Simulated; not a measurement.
# SiP+ (triplet): trial inputs and their diagnosis at distance Si1–P2 = 3.504 Å

2 inputs are run for SiP+ (triplet) as typed; the log has to tell whether the result can be used and what must change.

The runs use an electronic-structure code, Gaussian basis; the settings change from run to run.

20 further runs of the same task are left out: 2 for a known fault of the program, 17 that didn't finish, 1 set aside as unsound or not needed.

## 1. The geometry

The geometry derives from a PBE0/def2-TZVP stationary point (not a proven minimum). One bond is set to the value named and the two fragments are kept rigid.

2 atoms, charge 1, spin multiplicity 3.

Atoms are counted from 1 here; the program's logs count them from 0.

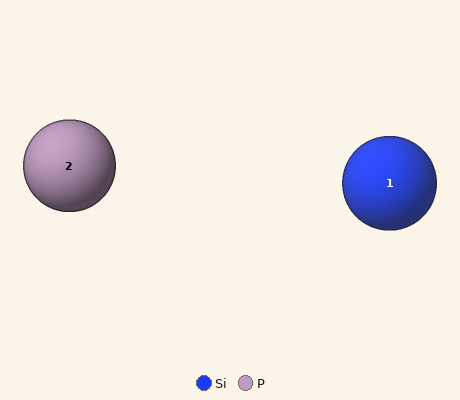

The structure; silicon blue, phosphorus pink; atoms are numbered from 1 in the order of the file.

Geometry (Å):

```csv
atom,x (Å),y (Å),z (Å)
Si1,0.0000,0.0000,0.0000
P2,0.0000,0.0000,3.5040
```

## 2. Try 1

Contents of in.yaml:

```yaml
crystal:
  periodic: [false, false, false]
  atoms:
    - {symbol: Si, position_ang: [0.000000, 0.000000, 0.000000]}
    - {symbol: P, position_ang: [0.000000, 0.000000, 3.504000]}
basis:
  gaussian: {orbitals: 6-31G}
total_charge: 1
magnetization: {spin_polarized: false, initial_magnetization: 2}
hamiltonian: {pseudopotentials: {relativity: scalar}}
correlation: {method: ccsd_t, frozen_orbitals: {Si: 0}}
scf: {omitted_lower_state_checks: [cluster_reference]}
```

Run with:

```
$ dft run in.yaml --threads 1 --pin off --events-out ev --progress --plain --max-ram 2393MiB
```

Output:

```text
Functional definition: HF
  name "HF"
  cite "Fock, Z. Phys. 61, 126 (1930) doi:10.1007/BF01340294"
  parent pbe
  exchange = exact_x
  correlation = 0
these checks for a lower state are left out or cut short: cluster_reference
Error: "frozen_orbitals" has no count for P
```

It took 0.03 s on 1 thread of Arm Neoverse V2, shared host.

What is wrong: The run was refused. The frozen-orbital counts are incomplete or too large. To mend it, leave frozen_orbitals out, or give each element a count that its core has.

## 3. Try 2

Contents of in.yaml:

```yaml
crystal:
  periodic: [false, false, false]
  atoms:
    - {symbol: Si, position_ang: [0.300000, 0.300000, 3.504000]}
    - {symbol: P, position_ang: [0.000000, 0.000000, 3.504000]}
basis:
  gaussian: {orbitals: cc-pVTZ-DK}
total_charge: 1
magnetization: {spin_polarized: true, initial_magnetization: 2}
hamiltonian: {xc: {name: B3LYP}}
correlation: {method: ccsd_t, electrons: valence}
```

The command is unchanged.

Output, cut to the lines that bear on the results:

```text
Functional definition: B3LYP
  name "B3LYP"
  cite "Stephens, Devlin, Chabalowski & Frisch, J. Phys. Chem. 98, 11623 (1994) doi:10.1021/j100096a001"
  cite "Becke, Phys. Rev. A 38, 3098 (1988) doi:10.1103/PhysRevA.38.3098"
  cite "Lee, Yang & Parr, Phys. Rev. B 37, 785 (1988) doi:10.1103/PhysRevB.37.785"
  cite "Vosko, Wilk & Nusair, Can. J. Phys. 58, 1200 (1980) doi:10.1139/p80-159"
[...]
413 factors; integrals over basis functions are off by at most 8.4e-4 eV
[...]
a density is far from that of the atoms, so the factors are made again for it
490 factors; integrals over basis functions are off by at most 1.3e-4 eV
[...]
mean field -16211.73859028 eV, -595.7704044818 hartree, gradient 1.3e-6 eV, S^2 2.000986; 1 other end points of the search recorded, 0 dependent functions left out
10 core orbitals not correlated, not the lowest: weight in the atoms' cores, before any rotation towards them, 0.281 or more for the frozen orbitals, at most 0.127 for the correlated occupied ones
reference -16173.53926024 eV, -594.3666049953 hartree; 5, 3 occupied and 53, 55 virtual orbitals, 490 factors
second order -3.62064633 eV of doubles, -0.11264990 eV of singles
cycle   1  -4.16633260 eV  change   -4.4e-1 eV  update   3.3e-2
[...]
cycle   7  -4.27279883 eV  change   -2.5e-6 eV  update   5.8e-6
perturbative correction -0.08965431 eV, -0.0032947353 hartree
Total energy: -16177.90171338 eV, -594.5269221912 hartree
Relativity: scalar
```

Run time: 5.5 s. Hardware: 1 thread of Arm Neoverse V2, shared host.

What is wrong: The run converged, which proves nothing about the input. One atom lies on top of another. The shortest distance is 0.42 Å, against 3.50 Å in the geometry of step 1. Its energy belongs to another geometry. To mend it, restore its position.

## 4. How the runs ended

```csv
try,level,ended,cause,time
1,CCSD(T) on ROHF/6-31G,refused,the frozen-orbital counts are incomplete or too large,0.03 s
2,CCSD(T)/cc-pVTZ-DK,converged,one atom lies on top of another,5.5 s
```

1 refused, 1 converged. The input that converges on a wrong geometry or spin is the dangerous one: no error points at it, so geometry and ⟨S²⟩ have to be checked.
